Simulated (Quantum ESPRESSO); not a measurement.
# Monolayer T-SnS2, strain -2 %: surface electronic structure, part 2 of 3

How far below the vacuum do the levels of monolayer T-SnS2, strain -2 % lie, and where along the normal do they sit? Spin–orbit coupling is left out of the bands unless a step names it.

Quantum ESPRESSO 7.5; DFT, PBEsol, plane waves, ultrasoft GBRV pseudopotentials, scalar-relativistic.

So far, gap on the k-mesh (eV): step 2 (relaxation) 1.48.

## Step 3: Self-consistent run

The self-consistent run comes first.

scf.in reads:

```
&control
  calculation = 'scf'
  prefix = 'pes'
  outdir = './tmp'
  pseudo_dir = './pp'
  tprnfor = .true.
/
&system
  ibrav = 0
  nat = 3
  ntyp = 2
  ecutwfc = 40.0
  ecutrho = 200.0
  occupations = 'smearing'
  nbnd = 21
  smearing = 'fd'
  degauss = 0.00147
/
&electrons
  conv_thr = 1.8e-08
  mixing_beta = 0.3
  electron_maxstep = 120
  mixing_mode = 'local-TF'
/
ATOMIC_SPECIES
S 32.0600 s_pbesol_v1.4.uspp.F.UPF
Sn 118.7100 sn_pbesol_v1.4.uspp.F.UPF
CELL_PARAMETERS angstrom
 3.566219930 0.000000000 0.000000000
 -1.783109960 3.088435610 0.000000000
 0.000000000 0.000000000 17.933999360
ATOMIC_POSITIONS crystal
S 0.333333330 0.666666670 0.583549170
Sn 0.000000000 0.000000000 0.500000000
S 0.666666670 0.333333330 0.416450830
K_POINTS automatic
12 12 1 0 0 0
```

Command:

```
> OMP_NUM_THREADS=1 mpirun -n 4 pw.x -nk 4 -in scf.in > scf.out
```

Log:

```text
[banner, memory and clock lines left out]
Program PWSCF v.7.5 starts

          URL

     Message from routine setup:
     using ibrav=0 with symmetry is DISCOURAGED, use correct ibrav instead

     G-vector sticks info

     bravais-lattice index     =            0
     lattice parameter (alat)  =       6.7392  a.u.
     unit-cell volume          =    1332.9702 (a.u.)^3
     number of atoms/cell      =            3
     number of atomic types    =            2
     number of electrons       =        26.00
     number of Kohn-Sham states=           21
     kinetic-energy cutoff     =      40.0000  Ry
     charge density cutoff     =     200.0000  Ry
     scf convergence threshold =      1.8E-08
     mixing beta               =       0.3000
     number of iterations used =            8  local-TF  mixing
     Exchange-correlation= SLA  PW   PSX  PSC
                           (   1   4  10   8   0   0   0)

     celldm(1)=   6.739179  celldm(2)=   0.000000  celldm(3)=   0.000000
     celldm(4)=   0.000000  celldm(5)=   0.000000  celldm(6)=   0.000000

     crystal axes: (cart. coord. in units of alat)
               a(1) = (   1.000000   0.000000   0.000000 )
               a(2) = (  -0.500000   0.866025   0.000000 )
               a(3) = (   0.000000   0.000000   5.028854 )

     reciprocal axes: (cart. coord. in units 2 pi/alat)
               b(1) = (  1.000000  0.577351 -0.000000 )
               b(2) = (  0.000000  1.154701  0.000000 )
               b(3) = (  0.000000 -0.000000  0.198852 )

     PseudoPot. # 1 for S  read from file:
     ./pp/s_pbesol_v1.4.uspp.F.UPF
     Pseudo is Ultrasoft + core correction, Zval =  6.0
     Generated by new atomic code, or converted to UPF format
     Using radial grid of  907 points,  6 beta functions with:
                l(1) =   0
                l(2) =   0
                l(3) =   1
                l(4) =   1
                l(5) =   2
                l(6) =   2
     Q(r) pseudized with  8 coefficients,  rinner =    1.300   1.300   1.300
                                                       1.300   1.300

     PseudoPot. # 2 for Sn read from file:
     ./pp/sn_pbesol_v1.4.uspp.F.UPF
     Pseudo is Ultrasoft + core correction, Zval = 14.0
     Generated by new atomic code, or converted to UPF format
     Using radial grid of  891 points,  6 beta functions with:
                l(1) =   0
                l(2) =   0
                l(3) =   1
                l(4) =   1
                l(5) =   2
                l(6) =   2
     Q(r) pseudized with  8 coefficients,  rinner =    1.350   1.350   1.350
                                                       1.350   1.350

     atomic species   valence    mass     pseudopotential
     S                 6.00    32.06000     S ( 1.00)
     Sn               14.00   118.71000     Sn( 1.00)

     12 Sym. Ops., with inversion, found

   Cartesian axes

     site n.     atom                  positions (alat units)
         1        S      tau(   1) = (  -0.0000000   0.5773500   2.9345836  )
         2        Sn     tau(   2) = (   0.0000000   0.0000000   2.5144270  )
         3        S      tau(   3) = (   0.5000000   0.2886750   2.0942704  )

     number of k points=    19  Fermi-Dirac smearing, width (Ry)=  0.0015
                       cart. coord. in units 2pi/alat
        k(    1) = (   0.0000000   0.0000000   0.0000000), wk =   0.0138889
        k(    2) = (   0.0000000   0.0962251   0.0000000), wk =   0.0833333
        k(    3) = (   0.0000000   0.1924502   0.0000000), wk =   0.0833333
        k(    4) = (   0.0000000   0.2886753   0.0000000), wk =   0.0833333
        k(    5) = (   0.0000000   0.3849004   0.0000000), wk =   0.0833333
        k(    6) = (   0.0000000   0.4811254   0.0000000), wk =   0.0833333
        k(    7) = (   0.0000000  -0.5773505   0.0000000), wk =   0.0416667
        k(    8) = (   0.0833333   0.1443376   0.0000000), wk =   0.0833333
        k(    9) = (   0.0833333   0.2405627   0.0000000), wk =   0.1666667
        k(   10) = (   0.0833333   0.3367878   0.0000000), wk =   0.1666667
        k(   11) = (   0.0833333   0.4330129   0.0000000), wk =   0.1666667
        k(   12) = (   0.0833333   0.5292380   0.0000000), wk =   0.1666667
        k(   13) = (   0.1666667   0.2886753   0.0000000), wk =   0.0833333
        k(   14) = (   0.1666667   0.3849004   0.0000000), wk =   0.1666667
        k(   15) = (   0.1666667   0.4811254   0.0000000), wk =   0.1666667
        k(   16) = (   0.1666667   0.5773505   0.0000000), wk =   0.0833333
        k(   17) = (   0.2500000   0.4330129   0.0000000), wk =   0.0833333
        k(   18) = (   0.2500000   0.5292380   0.0000000), wk =   0.1666667
        k(   19) = (   0.3333333   0.5773505   0.0000000), wk =   0.0277778

     Dense  grid:    63645 G-vectors     FFT dimensions: (  32,  32, 160)

     Smooth grid:    45551 G-vectors     FFT dimensions: (  27,  27, 144)

     Initial potential from superposition of free atoms

     starting charge      24.9999, renormalised to      26.0000

     negative rho (up, down):  1.635E-04 0.000E+00
     Starting wfcs are   17 randomized atomic wfcs +    4 random wfcs

     per-process dynamical memory:    53.3 Mb

     Self-consistent Calculation

     iteration #  1     ecut=    40.00 Ry     beta= 0.30
     Davidson diagonalization with overlap
     ethr =  1.00E-02,  avg # of iterations = 10.9

     negative rho (up, down):  1.341E-05 0.000E+00

     total energy              =    -207.14483169 Ry
     estimated scf accuracy    <       0.50312206 Ry

     iteration #  2     ecut=    40.00 Ry     beta= 0.30
     Davidson diagonalization with overlap
     ethr =  1.94E-03,  avg # of iterations =  1.0

     negative rho (up, down):  2.282E-05 0.000E+00

     total energy              =    -206.94391917 Ry
     estimated scf accuracy    <       0.32162472 Ry

     iteration #  3     ecut=    40.00 Ry     beta= 0.30
     Davidson diagonalization with overlap
     ethr =  1.24E-03,  avg # of iterations =  2.4

     negative rho (up, down):  1.492E-05 0.000E+00

     total energy              =    -207.01912395 Ry
     estimated scf accuracy    <       0.00919421 Ry

     iteration #  4     ecut=    40.00 Ry     beta= 0.30
     Davidson diagonalization with overlap
     c_bands:  1 eigenvalues not converged
     ethr =  3.54E-05,  avg # of iterations =  9.7

     negative rho (up, down):  1.164E-03 0.000E+00

     total energy              =    -207.01826338 Ry
     estimated scf accuracy    <       0.00499888 Ry

     iteration #  5     ecut=    40.00 Ry     beta= 0.30
     Davidson diagonalization with overlap
     ethr =  1.92E-05,  avg # of iterations =  2.2

     negative rho (up, down):  1.224E-03 0.000E+00

     total energy              =    -207.01758000 Ry
     estimated scf accuracy    <       0.00307538 Ry

     iteration #  6     ecut=    40.00 Ry     beta= 0.30
     Davidson diagonalization with overlap
     ethr =  1.18E-05,  avg # of iterations =  2.0

     negative rho (up, down):  1.674E-03 0.000E+00

     total energy              =    -207.01838001 Ry
     estimated scf accuracy    <       0.00011860 Ry

     iteration #  7     ecut=    40.00 Ry     beta= 0.30
     Davidson diagonalization with overlap
     ethr =  4.56E-07,  avg # of iterations =  7.4

     negative rho (up, down):  1.794E-03 0.000E+00

     total energy              =    -207.01838808 Ry
     estimated scf accuracy    <       0.00005569 Ry

     iteration #  8     ecut=    40.00 Ry     beta= 0.30
     Davidson diagonalization with overlap
     ethr =  2.14E-07,  avg # of iterations =  2.5

     negative rho (up, down):  1.052E-03 0.000E+00

     total energy              =    -207.01837695 Ry
     estimated scf accuracy    <       0.00001603 Ry

     iteration #  9     ecut=    40.00 Ry     beta= 0.30
     Davidson diagonalization with overlap
     ethr =  6.17E-08,  avg # of iterations =  5.5

     negative rho (up, down):  6.515E-04 0.000E+00

     total energy              =    -207.01837436 Ry
     estimated scf accuracy    <       0.00000356 Ry

     iteration # 10     ecut=    40.00 Ry     beta= 0.30
     Davidson diagonalization with overlap
     ethr =  1.37E-08,  avg # of iterations =  5.7

     negative rho (up, down):  1.546E-04 0.000E+00

     total energy              =    -207.01836975 Ry
     estimated scf accuracy    <       0.00000113 Ry

     iteration # 11     ecut=    40.00 Ry     beta= 0.30
     Davidson diagonalization with overlap
     ethr =  4.36E-09,  avg # of iterations =  7.3

     negative rho (up, down):  1.231E-04 0.000E+00

     total energy              =    -207.01836960 Ry
     estimated scf accuracy    <       0.00000008 Ry

     iteration # 12     ecut=    40.00 Ry     beta= 0.30
     Davidson diagonalization with overlap
     ethr =  3.14E-10,  avg # of iterations =  5.1

     negative rho (up, down):  4.415E-05 0.000E+00

     total energy              =    -207.01836915 Ry
     estimated scf accuracy    <       0.00000004 Ry

     iteration # 13     ecut=    40.00 Ry     beta= 0.30
     Davidson diagonalization with overlap
     ethr =  1.62E-10,  avg # of iterations =  2.3

     negative rho (up, down):  4.417E-05 0.000E+00

     End of self-consistent calculation

          k = 0.0000 0.0000 0.0000 (  5649 PWs)   bands (ev):

   -22.9540 -22.9540 -22.8935 -22.8620 -22.8620 -16.0364 -14.1686  -7.4079
    -3.3528  -2.5675  -2.5675  -2.1622  -2.1622   0.5692   1.8011   3.4349
     3.4349   4.0680   4.2380   5.0850   6.3785

          k = 0.0000 0.0962 0.0000 (  5683 PWs)   bands (ev):

   -22.9588 -22.9482 -22.8895 -22.8664 -22.8622 -15.9520 -14.1013  -7.4056
    -3.3331  -3.1748  -2.8054  -2.5199  -2.1072   0.8779   2.2388   3.2293
     3.6189   4.2523   4.3169   5.2543   6.2768

          k = 0.0000 0.1925 0.0000 (  5678 PWs)   bands (ev):

   -22.9739 -22.9335 -22.8818 -22.8732 -22.8616 -15.7025 -13.9132  -7.4485
    -4.3708  -3.3448  -3.2572  -3.1547  -2.1176   1.0379   2.6309   3.5895
     4.0372   4.4688   4.7157   5.5641   5.8427

          k = 0.0000 0.2887 0.0000 (  5686 PWs)   bands (ev):

   -22.9970 -22.9172 -22.8933 -22.8578 -22.8567 -15.3021 -13.6499  -7.7031
    -5.4320  -4.0814  -3.7243  -3.0206  -2.2131   0.5465   2.8159   3.9667
     4.3910   4.7681   5.2698   5.4342   6.1375

          k = 0.0000 0.3849 0.0000 (  5702 PWs)   bands (ev):

   -23.0219 -22.9078 -22.9053 -22.8449 -22.8400 -14.7877 -13.4002  -8.2803
    -6.1855  -4.4901  -4.1109  -2.8979  -2.3303  -0.0592   2.7512   3.8133
     4.5130   4.7011   5.6037   6.1559   6.6928

          k = 0.0000 0.4811 0.0000 (  5726 PWs)   bands (ev):

   -23.0407 -22.9135 -22.9050 -22.8320 -22.8268 -14.2500 -13.2936  -8.8753
    -6.6978  -4.5378  -4.3619  -2.8620  -2.4190  -0.4881   2.5921   3.6961
     4.2385   4.4990   6.4350   7.0267   7.5538

          k = 0.0000-0.5774 0.0000 (  5710 PWs)   bands (ev):

   -23.0476 -22.9164 -22.9046 -22.8265 -22.8220 -13.9519 -13.3346  -9.1157
    -6.8961  -4.4984  -4.4486  -2.8740  -2.4515  -0.6367   2.5218   3.8150
     3.8806   4.4794   7.3523   7.5506   7.8677

          k = 0.0833 0.1443 0.0000 (  5683 PWs)   bands (ev):

   -22.9674 -22.9397 -22.8816 -22.8738 -22.8618 -15.7849 -13.9734  -7.4244
    -3.8335  -3.6877  -3.2371  -2.5233  -2.3496   1.1200   2.7956   3.1098
     3.9181   4.5180   4.5318   5.5425   5.9321

          k = 0.0833 0.2406 0.0000 (  5693 PWs)   bands (ev):

[...]
4.0333   4.8701   5.0721   5.5142   5.9995

          k = 0.0833 0.3368 0.0000 (  5704 PWs)   bands (ev):

[...]
4.2924   4.9050   5.4592   5.8689   6.4345

          k = 0.0833 0.4330 0.0000 (  5688 PWs)   bands (ev):

[...]
4.3548   4.5872   6.0900   6.6633   7.1589

          k = 0.0833 0.5292 0.0000 (  5706 PWs)   bands (ev):

[...]
4.1437   4.3104   7.0014   7.5687   7.9900

          k = 0.1667 0.2887 0.0000 (  5687 PWs)   bands (ev):

[...]
4.2257   5.1761   5.4268   5.8312   6.1441

          k = 0.1667 0.3849 0.0000 (  5681 PWs)   bands (ev):

[...]
4.6001   5.0833   5.9375   6.4484   6.5716

          k = 0.1667 0.4811 0.0000 (  5702 PWs)   bands (ev):

[...]
4.5606   4.8028   6.7265   7.2836   7.5602

          k = 0.1667 0.5774 0.0000 (  5692 PWs)   bands (ev):

   -23.0236 -22.9275 -22.9020 -22.8408 -22.8244 -13.7675 -13.2763  -9.1623
    -6.6265  -5.4068  -4.7600  -3.0638  -2.8331   0.1724   3.5032   3.8681
     4.4049   4.6798   7.4982   7.6241   7.9678

          k = 0.2500 0.4330 0.0000 (  5673 PWs)   bands (ev):

   -23.0059 -22.9384 -22.8906 -22.8613 -22.8231 -14.0867 -13.1955  -8.8675
    -6.3110  -5.6350  -4.6904  -3.4242  -2.6616   0.5849   3.3437   4.0495
     5.0225   5.9487   6.0005   6.7273   7.1770

          k = 0.2500 0.5292 0.0000 (  5701 PWs)   bands (ev):

   -23.0010 -22.9494 -22.8866 -22.8563 -22.8258 -13.6614 -13.2319  -9.1969
    -6.3248  -5.8401  -5.1662  -3.2300  -2.8266   0.4533   3.5600   3.8686
     5.1821   5.7719   7.0990   7.3633   7.4684

          k = 0.3333 0.5774 0.0000 (  5691 PWs)   bands (ev):

   -22.9759 -22.9759 -22.8697 -22.8697 -22.8282 -13.3688 -13.3688  -9.3046
    -6.0220  -6.0220  -5.6411  -3.0293  -3.0293   0.4631   3.7327   3.7327
     5.5134   6.5860   7.1830   7.1830   7.3428

     the Fermi energy is    -1.6342 ev

!    total energy              =    -207.01836918 Ry
     estimated scf accuracy    <          4.7E-09 Ry
     smearing contrib. (-TS)   =      -0.00000000 Ry
     internal energy E=F+TS    =    -207.01836918 Ry

     The total energy is F=E-TS. E is the sum of the following terms:
     one-electron contribution =    -793.69405436 Ry
     hartree contribution      =     403.67265854 Ry
     xc contribution           =     -59.39244648 Ry
     ewald contribution        =     242.39547312 Ry

     convergence has been achieved in  13 iterations

     negative rho (up, down):  4.417E-05 0.000E+00

     Forces acting on atoms (cartesian axes, Ry/au):

     atom    1 type  1   force =     0.00000000    0.00000000    0.00189092
     atom    2 type  2   force =     0.00000000    0.00000000    0.00000000
     atom    3 type  1   force =     0.00000000   -0.00000000   -0.00189092

     Total force =     0.002674     Total SCF correction =     0.000054

     XML data file, charge density, pseudopotentials, collected wavefunctions

                                        0.00s GPU  (     352 calls)
```

The job ended after 20 s (4 MPI ranks of Arm Neoverse V2, shared host; 78 s of CPU time).

This step gave:

- free energy: -2816.6284 eV
- Fermi energy: -1.634 eV
- gap on the k-mesh: 1.471 eV

## Step 4: Planar potential and vacuum level

pp.x writes the bare plus Hartree potential and average.x takes its planar mean, whose flat part in the vacuum is the vacuum level.

pp.in reads:

```
&inputpp
  prefix = 'pes'
  outdir = './tmp'
  filplot = 'v.dat'
  plot_num = 11
/
```

average.in reads:

```
1
v.dat
1.0
400
3
3.779
```

Command:

```
> OMP_NUM_THREADS=1 pp.x -in pp.in > pp.out
> OMP_NUM_THREADS=1 average.x < average.in > average.out
```

Log:

```text
[banner, memory and clock lines left out]
Program POST-PROC v.7.5 starts

          URL

     ./tmp/pes.save/

     IMPORTANT: XC functional enforced from input :
     Exchange-correlation= PBESOL
                           (   1   4  10   8   0   0   0)
     Any further DFT definition will be discarded
     Please, verify this is what you really want

     G-vector sticks info

     negative rho (up, down):  4.417E-05 0.000E+00

     Calling punch_plot, plot_num =  11
     Writing data to file  v.dat
     Message from routine chdens:
     namelist plot not found or invalid, exiting
```

It took 1.8 s on 1 MPI rank.

This step gave:

- ionisation potential, upper face: 6.571 eV
- upper vacuum level less the lowest empty level (Kohn–Sham affinity): 5.101 eV
- ionisation potential, lower face: 6.571 eV

From the valence-band maximum. Table of planar mean, electrostatic potential by z:

```
z (Å)  planar mean, electrostatic potential (eV)
    0                                       6.57
    2                                       6.57
    4                                       6.57
    6                                       6.17
    8                                      -5.21
   10                                      -5.81
   12                                       6.24
   14                                       6.57
   16                                       6.57
```

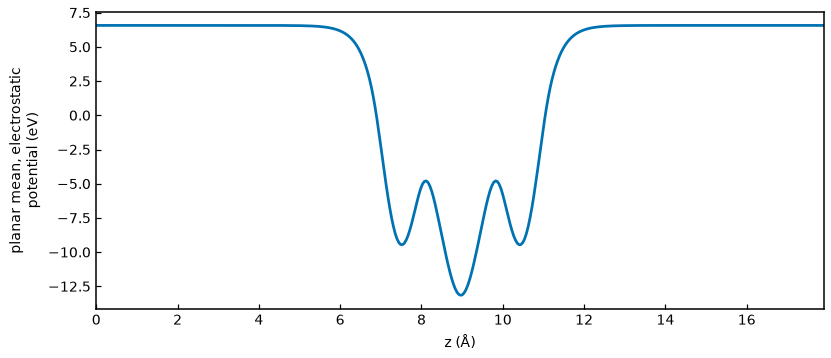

Planar mean, electrostatic potential against z.

[end of part 2 of 3]

[Logs are printed without paths, hosts, clocks, repeated set-up lines and the standing remarks that a program may print on its own settings, such as how far it seeks lower states.]

[Hosts, paths, dates, database ids (printed as entryN), source tags and the programs' standing remarks are cut or masked in the printed files.]

[Maps of the electrostatic potential energy from the unnamed code leave out the sawtooth potential of an applied field or a dipole correction, so their vacuum need not be flat; work functions include it.]
